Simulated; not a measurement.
**CH7BSSi: single points with varied inputs**

Aim: run CH7BSSi under a spread of inputs, and see what each costs and gives.

Computed with an electronic-structure code, Gaussian basis. Level: the settings change from run to run.

## (1) The relaxed structure

An earlier PBE0-D4 in a triple-zeta def2 set relaxation fixed the geometry.

SMILES `BS[SiH2]C`, 11 atoms, charge 0, spin multiplicity 1.

Atoms are counted from 1 here; the program's logs count them from 0.

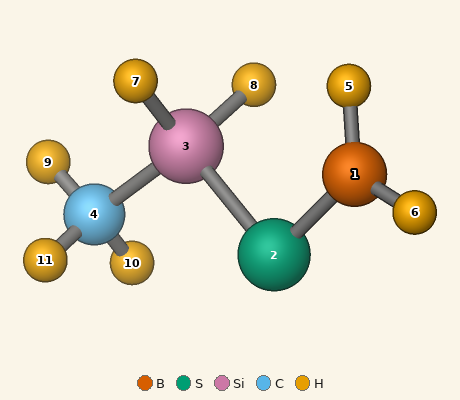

The geometry (boron orange, sulfur teal, silicon pink, carbon blue, hydrogen amber); atoms are numbered from 1 in the order of the file.

## (2) B2PLYP/pcseg-2

This run has a point charge of 1.00 e beside it.

The input, in.yaml:

```yaml
crystal:
  periodic: [false, false, false]
  atoms:
    - {symbol: B, position_ang: [-0.964231, 2.311847, 0.706746]}
    - {symbol: S, position_ang: [0.274441, 1.542013, -0.302194]}
    - {symbol: Si, position_ang: [-0.117508, -0.538332, 0.140915]}
    - {symbol: C, position_ang: [1.082331, -1.573729, -0.838101]}
    - {symbol: H, position_ang: [-1.712024, 1.663369, 1.375608]}
    - {symbol: H, position_ang: [-1.016560, 3.503087, 0.686931]}
    - {symbol: H, position_ang: [0.052908, -0.750481, 1.600779]}
    - {symbol: H, position_ang: [-1.522369, -0.843062, -0.231329]}
    - {symbol: H, position_ang: [0.915346, -2.635738, -0.641253]}
    - {symbol: H, position_ang: [0.959843, -1.401707, -1.909643]}
    - {symbol: H, position_ang: [2.113122, -1.334369, -0.567958]}
basis:
  gaussian: {orbitals: pcseg-2, point_charges: [{charge: 1.00, position_ang: [5.983, 0.532, 0.530]}]}
hamiltonian: {xc: {name: B2PLYP}}
output: {forces: true}
```

Started as:

```console
dft run in.yaml --threads 2 --pin off --events-out ev --progress --plain --max-ram 4352MiB
```

What it wrote:

```text
Functional definition: B2PLYP
  name "B2PLYP"
  cite "Grimme, J. Chem. Phys. 124, 034108 (2006) doi:10.1063/1.2148954"
  cite "Becke, Phys. Rev. A 38, 3098 (1988) doi:10.1103/PhysRevA.38.3098"
  cite "Lee, Yang & Parr, Phys. Rev. B 37, 785 (1988) doi:10.1103/PhysRevB.37.785"
  parameter a = 0.53
  parameter c = 0.27
  exchange = (1 - a)*b88_x + a*exact_x
  correlation = (1 - c)*lyp_c + c*(mp2_os + mp2_ss)
1330 factors; integrals over basis functions are off by at most 1.2e-3 eV
mean field evaluation 1: about -20525.1986 eV, gradient 4.1e1 eV
mean field evaluation 2: about -20525.3812 eV, gradient 4.1e1 eV
mean field evaluation 4: about -20529.2522 eV, gradient 2.4e0 eV
mean field evaluation 8: about -20529.2704 eV, gradient 1.9e-1 eV
mean field evaluation 16: about -20529.2705 eV, gradient 1.2e-4 eV
mean field -20529.27052583 eV, -754.4367765847 hartree, gradient 3.9e-6 eV, S^2 0.000000; 0 other end points of the search recorded, 0 dependent functions left out
12 core orbitals not correlated: weight in the atoms' cores, before any rotation towards them, 1.000 or more for the frozen orbitals, at most 0.000 for the correlated occupied ones
reference -20529.27073328 eV, -754.4367842084 hartree; 12, 12 occupied and 202, 202 virtual orbitals, 1330 factors
second order -18.95712122 eV of doubles, -0.00000000 eV of singles
the calculation of the forces begins
Total energy: -20534.38915600 eV, -754.6248827743 hartree
Atom 0 at    -0.964231     2.311847     0.706746 Å, force    -0.344720     0.296042     0.266627 eV/Å
Atom 1 at     0.274441     1.542013    -0.302194 Å, force     0.262592    -0.110643    -0.119474 eV/Å
Atom 2 at    -0.117508    -0.538332     0.140915 Å, force    -0.469893    -0.047345     0.169523 eV/Å
Atom 3 at     1.082331    -1.573729    -0.838101 Å, force     0.089097    -0.098088    -0.097081 eV/Å
Atom 4 at    -1.712024     1.663369     1.375608 Å, force     0.147822     0.108325    -0.135337 eV/Å
Atom 5 at    -1.016560     3.503087     0.686931 Å, force     0.023764    -0.226837     0.006750 eV/Å
Atom 6 at     0.052908    -0.750481     1.600779 Å, force     0.050588     0.005874    -0.180063 eV/Å
Atom 7 at    -1.522369    -0.843062    -0.231329 Å, force     0.249156     0.020525     0.042195 eV/Å
Atom 8 at     0.915346    -2.635738    -0.641253 Å, force     0.046137     0.123831    -0.037915 eV/Å
Atom 9 at     0.959843    -1.401707    -1.909643 Å, force     0.027359    -0.041165     0.124429 eV/Å
Atom 10 at     2.113122    -1.334369    -0.567958 Å, force    -0.058081    -0.056251    -0.034625 eV/Å
Dipole moment:    -0.181301    -0.335613    -0.031578 e Å
```

Run time: 13 s. Hardware: 2 threads of INTEL XEON PLATINUM 8581C at 2.10GHz, shared host; peak memory 0.71 GiB.

Largest force 0.527 eV/Å, dipole 1.84 D.

## (3) PBE0-DH/6-31++G**

Options: multiplicity 3, density fitting with def2-universal-jkfit, the search for lower states set to full.

Edit in.yaml of step 2 so:

```diff
@@ -15,4 +15,5 @@
 basis:
-  gaussian: {orbitals: pcseg-2, point_charges: [{charge: 1.00, position_ang: [5.983, 0.532, 0.530]}]}
-hamiltonian: {xc: {name: B2PLYP}}
-output: {forces: true}
+  gaussian: {orbitals: "6-31++G**", fitting: {mean_field: def2-universal-jkfit}}
+magnetization: {spin_polarized: true, initial_magnetization: 2}
+hamiltonian: {xc: {name: PBE0-DH}}
+scf: {lower_state_search: full}
```

Same command.

What it wrote:

```text
Functional definition: PBE0-DH
  name "PBE0-DH"
  cite "Brémond & Adamo, J. Chem. Phys. 135, 024106 (2011) doi:10.1063/1.3604569"
  cite "Perdew, Burke & Ernzerhof, Phys. Rev. Lett. 77, 3865 (1996) doi:10.1103/PhysRevLett.77.3865"
  parameter a = 1/2
  parameter c = 1/8
  exchange = (1 - a)*pbe_x + a*exact_x
  correlation = (1 - c)*pbe_c + c*(mp2_os + mp2_ss)
532 factors; integrals over basis functions are off by at most 3.3e-1 eV
mean field evaluation 1: about -20517.7089 eV, gradient 3.2e1 eV
mean field evaluation 2: about -20517.7091 eV, gradient 3.2e1 eV
mean field evaluation 4: about -20523.3904 eV, gradient 1.9e0 eV
mean field evaluation 8: about -20523.4427 eV, gradient 1.1e-1 eV
mean field evaluation 16: about -20523.4430 eV, gradient 5.9e-4 eV
mean field evaluation 32: about -20523.4207 eV, gradient 1.6e0 eV
mean field evaluation 64: about -20523.4430 eV, gradient 2.6e-4 eV
mean field evaluation 96: about -20495.3841 eV, gradient 5.6e1 eV
mean field evaluation 128: about -20522.6734 eV, gradient 2.1e0 eV
mean field evaluation 160: about -20522.8450 eV, gradient 7.0e-2 eV
mean field -20523.44303580 eV, -754.2226202762 hartree, gradient 4.8e-6 eV, S^2 2.011505; 9 other end points of the search recorded, 0 dependent functions left out
12 core orbitals not correlated: weight in the atoms' cores, before any rotation towards them, 1.000 or more for the frozen orbitals, at most 0.000 for the correlated occupied ones
reference -20523.44308996 eV, -754.2226222666 hartree; 13, 11 occupied and 101, 103 virtual orbitals, 532 factors
second order -14.87564549 eV of doubles, -0.00000000 eV of singles
Total energy: -20525.30254564 eV, -754.2909560026 hartree
```

Wall time 15 s (2 threads of INTEL XEON PLATINUM 8581C at 2.10GHz, shared host); peak memory 0.29 GiB.

⟨S²⟩ 2.012.

## (4) PBE0/STO-3G

Set apart from the defaults: D3(BJ) dispersion.

Edit in.yaml of step 3 so:

```diff
@@ -15,5 +15,4 @@
 basis:
-  gaussian: {orbitals: "6-31++G**", fitting: {mean_field: def2-universal-jkfit}}
-magnetization: {spin_polarized: true, initial_magnetization: 2}
-hamiltonian: {xc: {name: PBE0-DH}}
-scf: {lower_state_search: full}
+  gaussian: {orbitals: STO-3G}
+hamiltonian: {xc: {name: PBE0}, dispersion: d3bj}
+output: {forces: true}
```

Launched as before.

What it wrote:

```text
Functional definition: PBE0
  name "PBE0"
  cite "Adamo & Barone, J. Chem. Phys. 110, 6158 (1999) doi:10.1063/1.478522"
  cite "Perdew, Burke & Ernzerhof, Phys. Rev. Lett. 77, 3865 (1996) doi:10.1103/PhysRevLett.77.3865"
  parent pbe
  parameter a = 0.25
  parameter kappa = 0.804
  parameter beta = 0.06672455060314922
  exchange = (1 - a)*pbe_x(kappa = kappa, mu = beta*pi^2/3) + a*exact_x
  correlation = pbe_c(beta = beta)
426 factors; integrals over basis functions are off by at most 3.1e-5 eV
mean field evaluation 1: about -20299.6616 eV, gradient 1.6e1 eV
mean field evaluation 2: about -20300.1932 eV, gradient 1.1e1 eV
mean field evaluation 4: about -20300.6239 eV, gradient 7.1e-1 eV
mean field evaluation 8: about -20300.5756 eV, gradient 6.6e-3 eV
mean field -20300.57562852 eV, -746.0323941237 hartree, gradient 1.3e-5 eV, S^2 0.000000; 0 other end points of the search recorded, 0 dependent functions left out
the calculation of the forces begins
reference -20300.57564643 eV, -746.0323947821 hartree; 24, 24 occupied and 11, 11 virtual orbitals, 426 factors
Total energy: -20300.79729748 eV, -746.0405403078 hartree
Atom 0 at    -0.964231     2.311847     0.706746 Å, force     0.580960    -0.322375    -0.475394 eV/Å
Atom 1 at     0.274441     1.542013    -0.302194 Å, force    -1.047408     0.278540     0.873234 eV/Å
Atom 2 at    -0.117508    -0.538332     0.140915 Å, force    -0.776646     0.227444     0.656170 eV/Å
Atom 3 at     1.082331    -1.573729    -0.838101 Å, force    -0.114541    -0.017085     0.098877 eV/Å
Atom 4 at    -1.712024     1.663369     1.375608 Å, force     0.432377     0.514591    -0.394580 eV/Å
Atom 5 at    -1.016560     3.503087     0.686931 Å, force    -0.047035    -0.739669     0.080700 eV/Å
Atom 6 at     0.052908    -0.750481     1.600779 Å, force    -0.097085     0.055401    -0.949036 eV/Å
Atom 7 at    -1.522369    -0.843062    -0.231329 Å, force     0.919346     0.112942     0.233339 eV/Å
Atom 8 at     0.915346    -2.635738    -0.641253 Å, force     0.043900    -0.067580    -0.034326 eV/Å
Atom 9 at     0.959843    -1.401707    -1.909643 Å, force     0.031849    -0.022681    -0.069663 eV/Å
Atom 10 at     2.113122    -1.334369    -0.567958 Å, force     0.074282    -0.019528    -0.019321 eV/Å
Dipole moment:     0.116442    -0.413657    -0.077089 e Å
```

It took 0.7 s on 2 threads of INTEL XEON PLATINUM 8581C at 2.10GHz, shared host.

Largest force 1.392 eV/Å, dipole 2.10 D.

## (5) PBEsol/def2-TZVPD

Set apart from the defaults: D4 dispersion.

Edit in.yaml of step 4 so:

```diff
@@ -15,4 +15,4 @@
 basis:
-  gaussian: {orbitals: STO-3G}
-hamiltonian: {xc: {name: PBE0}, dispersion: d3bj}
+  gaussian: {orbitals: def2-TZVPD}
+hamiltonian: {xc: {name: PBEsol}, dispersion: d4}
 output: {forces: true}
```

Same command.

What it wrote:

```text
Functional definition: PBEsol
  name "PBEsol"
  cite "Perdew et al., Phys. Rev. Lett. 100, 136406 (2008) doi:10.1103/PhysRevLett.100.136406"
  cite "Perdew, Burke & Ernzerhof, Phys. Rev. Lett. 77, 3865 (1996) doi:10.1103/PhysRevLett.77.3865"
  parent pbesol
  exchange = pbesol_x
  correlation = pbesol_c
1264 factors; their error is unknown
mean field evaluation 1: about -20479.6409 eV, gradient 6.6e1 eV
mean field evaluation 2: about -20467.0723 eV, gradient 8.7e1 eV
mean field evaluation 4: about -20490.1298 eV, gradient 7.7e0 eV
mean field evaluation 8: about -20490.2826 eV, gradient 1.6e-1 eV
mean field evaluation 16: about -20490.2556 eV, gradient 2.4e-4 eV
mean field -20490.25564219 eV, -753.0030060562 hartree, gradient 9.4e-6 eV, S^2 0.000000; 0 other end points of the search recorded, 0 dependent functions left out
the calculation of the forces begins
reference -20490.25570867 eV, -753.0030084994 hartree; 24, 24 occupied and 202, 202 virtual orbitals, 1264 factors
Total energy: -20490.33551477 eV, -753.0059413197 hartree
Atom 0 at    -0.964231     2.311847     0.706746 Å, force     0.140013    -0.120468    -0.112235 eV/Å
Atom 1 at     0.274441     1.542013    -0.302194 Å, force     0.025413     0.123476    -0.028241 eV/Å
Atom 2 at    -0.117508    -0.538332     0.140915 Å, force     0.117861    -0.011200    -0.101229 eV/Å
Atom 3 at     1.082331    -1.573729    -0.838101 Å, force    -0.172971     0.156703     0.140909 eV/Å
Atom 4 at    -1.712024     1.663369     1.375608 Å, force    -0.153485    -0.161593     0.138605 eV/Å
Atom 5 at    -1.016560     3.503087     0.686931 Å, force     0.012200     0.256185    -0.023499 eV/Å
Atom 6 at     0.052908    -0.750481     1.600779 Å, force     0.030038    -0.019808     0.218786 eV/Å
Atom 7 at    -1.522369    -0.843062    -0.231329 Å, force    -0.210677    -0.034611    -0.060854 eV/Å
Atom 8 at     0.915346    -2.635738    -0.641253 Å, force    -0.053178    -0.310855     0.061543 eV/Å
Atom 9 at     0.959843    -1.401707    -1.909643 Å, force    -0.039229     0.051008    -0.316713 eV/Å
Atom 10 at     2.113122    -1.334369    -0.567958 Å, force     0.304014     0.071163     0.082928 eV/Å
Dipole moment:     0.105494    -0.357242    -0.072029 e Å
```

It took 3.3 s on 2 threads of INTEL XEON PLATINUM 8581C at 2.10GHz, shared host; peak memory 0.3 GiB.

Largest force 0.323 eV/Å, dipole 1.82 D.

## (6) RPBE/6-31++G**

Options: charge -1, multiplicity 2, D3(BJ) dispersion.

Edit in.yaml of step 5 so:

```diff
@@ -15,4 +15,6 @@
 basis:
-  gaussian: {orbitals: def2-TZVPD}
-hamiltonian: {xc: {name: PBEsol}, dispersion: d4}
+  gaussian: {orbitals: "6-31++G**"}
+total_charge: -1
+magnetization: {spin_polarized: true, initial_magnetization: 1}
+hamiltonian: {xc: {name: RPBE}, dispersion: d3bj}
 output: {forces: true}
```

Same command.

What it wrote:

```text
Functional definition: RPBE
  name "RPBE"
  cite "Hammer, Hansen & Nørskov, Phys. Rev. B 59, 7413 (1999) doi:10.1103/PhysRevB.59.7413"
  cite "Perdew, Burke & Ernzerhof, Phys. Rev. Lett. 77, 3865 (1996) doi:10.1103/PhysRevLett.77.3865"
  parameter kappa = 0.804
  parameter beta = 0.06672455060314922
  exchange = rpbe_x(kappa = kappa, mu = beta*pi^2/3)
  correlation = pbe_c(beta = beta)
1285 factors; their error is unknown
mean field evaluation 1: about -20527.4529 eV, gradient 4.4e1 eV
mean field evaluation 2: about -20468.4741 eV, gradient 7.5e1 eV
mean field evaluation 4: about -20537.1864 eV, gradient 1.5e1 eV
mean field evaluation 8: about -20538.3337 eV, gradient 7.4e0 eV
mean field evaluation 16: about -20539.3749 eV, gradient 3.6e-1 eV
mean field evaluation 32: about -20537.7624 eV, gradient 4.9e0 eV
mean field evaluation 64: about -20539.2179 eV, gradient 1.5e0 eV
mean field -20539.31615314 eV, -754.8059465792 hartree, gradient 2.1e-5 eV, S^2 0.753669; 8 other end points of the search recorded, 0 dependent functions left out
the calculation of the forces begins
reference -20539.31620850 eV, -754.8059486140 hartree; 25, 24 occupied and 101, 102 virtual orbitals, 1285 factors
Total energy: -20540.81448354 eV, -754.8610092061 hartree
Atom 0 at    -0.964231     2.311847     0.706746 Å, force    -0.839633     0.526337     0.794455 eV/Å
Atom 1 at     0.274441     1.542013    -0.302194 Å, force     1.066164    -0.897643    -0.819663 eV/Å
Atom 2 at    -0.117508    -0.538332     0.140915 Å, force    -0.004107     0.956662    -0.260490 eV/Å
Atom 3 at     1.082331    -1.573729    -0.838101 Å, force    -0.018523    -0.182136    -0.026443 eV/Å
Atom 4 at    -1.712024     1.663369     1.375608 Å, force    -0.232791    -0.233016     0.198243 eV/Å
Atom 5 at    -1.016560     3.503087     0.686931 Å, force    -0.046930     0.424236    -0.074184 eV/Å
Atom 6 at     0.052908    -0.750481     1.600779 Å, force     0.032772    -0.182686     0.338412 eV/Å
Atom 7 at    -1.522369    -0.843062    -0.231329 Å, force    -0.311341    -0.132495     0.001516 eV/Å
Atom 8 at     0.915346    -2.635738    -0.641253 Å, force     0.023820    -0.398769     0.028860 eV/Å
Atom 9 at     0.959843    -1.401707    -1.909643 Å, force    -0.059097     0.054774    -0.295208 eV/Å
Atom 10 at     2.113122    -1.334369    -0.567958 Å, force     0.389665     0.064737     0.114502 eV/Å
Dipole moment:     0.082474     0.110322    -0.168492 e Å
```

It took 10 s on 2 threads of INTEL XEON PLATINUM 8581C at 2.10GHz, shared host; peak memory 0.35 GiB.

Largest force 1.617 eV/Å, ⟨S²⟩ 0.754.

## (7) PBEsol/x2c-TZVPPall

Options: charge +1, multiplicity 2, D3(BJ) with three-body dispersion.

Edit in.yaml of step 6 so:

```diff
@@ -15,6 +15,6 @@
 basis:
-  gaussian: {orbitals: "6-31++G**"}
-total_charge: -1
+  gaussian: {orbitals: x2c-TZVPPall}
+total_charge: 1
 magnetization: {spin_polarized: true, initial_magnetization: 1}
-hamiltonian: {xc: {name: RPBE}, dispersion: d3bj}
+hamiltonian: {xc: {name: PBEsol}, dispersion: d3bjatm}
 output: {forces: true}
```

Same command.

What it wrote:

```text
Functional definition: PBEsol
  name "PBEsol"
  cite "Perdew et al., Phys. Rev. Lett. 100, 136406 (2008) doi:10.1103/PhysRevLett.100.136406"
  cite "Perdew, Burke & Ernzerhof, Phys. Rev. Lett. 77, 3865 (1996) doi:10.1103/PhysRevLett.77.3865"
  parent pbesol
  exchange = pbesol_x
  correlation = pbesol_c
1357 factors; their error is unknown
mean field evaluation 1: about -20512.6503 eV, gradient 5.5e1 eV
mean field evaluation 2: about -20485.0427 eV, gradient 7.7e1 eV
mean field evaluation 4: about -20523.9977 eV, gradient 1.9e1 eV
mean field evaluation 8: about -20527.0053 eV, gradient 1.9e0 eV
mean field evaluation 16: about -20527.0472 eV, gradient 2.8e-1 eV
mean field evaluation 32: about -20527.0083 eV, gradient 2.1e-1 eV
mean field evaluation 64: about -20526.2127 eV, gradient 2.4e0 eV
mean field -20527.01512221 eV, -754.3538920308 hartree, gradient 7.5e-6 eV, S^2 0.753089; 8 other end points of the search recorded, 0 dependent functions left out
the calculation of the forces begins
reference -20527.01517059 eV, -754.3538938085 hartree; 24, 23 occupied and 220, 221 virtual orbitals, 1357 factors
Total energy: -20527.11882619 eV, -754.3577030818 hartree
Relativity: scalar
Atom 0 at    -0.964231     2.311847     0.706746 Å, force    -0.699005     0.377200     0.571917 eV/Å
Atom 1 at     0.274441     1.542013    -0.302194 Å, force     0.415700    -0.248583    -1.095856 eV/Å
Atom 2 at    -0.117508    -0.538332     0.140915 Å, force     1.167726    -0.992747    -0.529583 eV/Å
Atom 3 at     1.082331    -1.573729    -0.838101 Å, force    -0.092161     0.437945     0.321804 eV/Å
Atom 4 at    -1.712024     1.663369     1.375608 Å, force    -0.376282    -0.157747    -0.085251 eV/Å
Atom 5 at    -1.016560     3.503087     0.686931 Å, force     0.223665     0.289586     0.279369 eV/Å
Atom 6 at     0.052908    -0.750481     1.600779 Å, force    -0.101197     0.022769     0.583664 eV/Å
Atom 7 at    -1.522369    -0.843062    -0.231329 Å, force    -0.644694     0.412921     0.046607 eV/Å
Atom 8 at     0.915346    -2.635738    -0.641253 Å, force    -0.141641    -0.293529     0.216615 eV/Å
Atom 9 at     0.959843    -1.401707    -1.909643 Å, force    -0.096099     0.166795    -0.346291 eV/Å
Atom 10 at     2.113122    -1.334369    -0.567958 Å, force     0.343988    -0.014609     0.037004 eV/Å
Dipole moment:    -0.143458    -0.026637     0.135898 e Å
```

Wall time 17 s (2 threads of INTEL XEON PLATINUM 8581C at 2.10GHz, shared host); peak memory 0.8 GiB.

Largest force 1.622 eV/Å, ⟨S²⟩ 0.753.

## (8) MP2/def2-TZVP

Set apart from the defaults: charge -1, multiplicity 2, restricted open-shell orbitals.

Edit in.yaml of step 7 so:

```diff
@@ -15,6 +15,7 @@
 basis:
-  gaussian: {orbitals: x2c-TZVPPall}
-total_charge: 1
-magnetization: {spin_polarized: true, initial_magnetization: 1}
-hamiltonian: {xc: {name: PBEsol}, dispersion: d3bjatm}
+  gaussian: {orbitals: def2-TZVP}
+total_charge: -1
+magnetization: {spin_polarized: false, initial_magnetization: 1}
+hamiltonian: {xc: {name: HF}}
+correlation: {method: mp2}
 output: {forces: true}
```

Launched as before.

What it wrote:

```text
Functional definition: HF
  name "HF"
  cite "Fock, Z. Phys. 61, 126 (1930) doi:10.1007/BF01340294"
  parent pbe
  exchange = exact_x
  correlation = 0
1177 factors; integrals over basis functions are off by at most 1.3e-3 eV
mean field evaluation 1: about -20491.1584 eV, gradient 2.5e1 eV
mean field evaluation 2: about -20491.1702 eV, gradient 2.5e1 eV
mean field evaluation 4: about -20493.8720 eV, gradient 3.9e0 eV
mean field evaluation 8: about -20493.9411 eV, gradient 6.9e-4 eV
mean field evaluation 16: about -20492.2538 eV, gradient 4.8e-1 eV
mean field -20493.94113348 eV, -753.1384453633 hartree, gradient 1.5e-6 eV, S^2 0.750000; 1 other end points of the search recorded, 0 dependent functions left out
mean field evaluation 32: about -20494.0339 eV, gradient 3.0e-4 eV
12 core orbitals not correlated: weight in the atoms' cores, before any rotation towards them, 1.000 or more for the frozen orbitals, at most 0.000 for the correlated occupied ones
reference -20493.94113348 eV, -753.1384453633 hartree; 13, 12 occupied and 153, 154 virtual orbitals, 1177 factors
second order -15.96495263 eV of doubles, -0.05077902 eV of singles
the calculation of the forces begins
Total energy: -20509.95686512 eV, -753.7270126452 hartree
Atom 0 at    -0.964231     2.311847     0.706746 Å, force    -1.411662     0.854684     1.152346 eV/Å
Atom 1 at     0.274441     1.542013    -0.302194 Å, force     1.347543    -1.972937    -1.041250 eV/Å
Atom 2 at    -0.117508    -0.538332     0.140915 Å, force     0.054985     2.168512    -0.157201 eV/Å
Atom 3 at     1.082331    -1.573729    -0.838101 Å, force     0.161451    -0.477274    -0.113841 eV/Å
Atom 4 at    -1.712024     1.663369     1.375608 Å, force    -0.136608    -0.169675     0.124550 eV/Å
Atom 5 at    -1.016560     3.503087     0.686931 Å, force     0.025728     0.237274    -0.032903 eV/Å
Atom 6 at     0.052908    -0.750481     1.600779 Å, force    -0.036786    -0.298245     0.017277 eV/Å
Atom 7 at    -1.522369    -0.843062    -0.231329 Å, force    -0.007171    -0.295913     0.049867 eV/Å
Atom 8 at     0.915346    -2.635738    -0.641253 Å, force     0.070029    -0.095548    -0.054691 eV/Å
Atom 9 at     0.959843    -1.401707    -1.909643 Å, force    -0.015167     0.025671     0.050021 eV/Å
Atom 10 at     2.113122    -1.334369    -0.567958 Å, force    -0.052342     0.023451     0.005825 eV/Å
Dipole moment:     0.734084    -1.547082    -0.544440 e Å
```

Wall time 11 s (2 threads of INTEL XEON PLATINUM 8581C at 2.10GHz, shared host); peak memory 0.82 GiB.

Largest force 2.606 eV/Å.

[end of part 1 of 2]

Hardware for the timed runs behind this: 2 threads of Intel Xeon Platinum 8581C. The machines were shared, and the program was a development build.
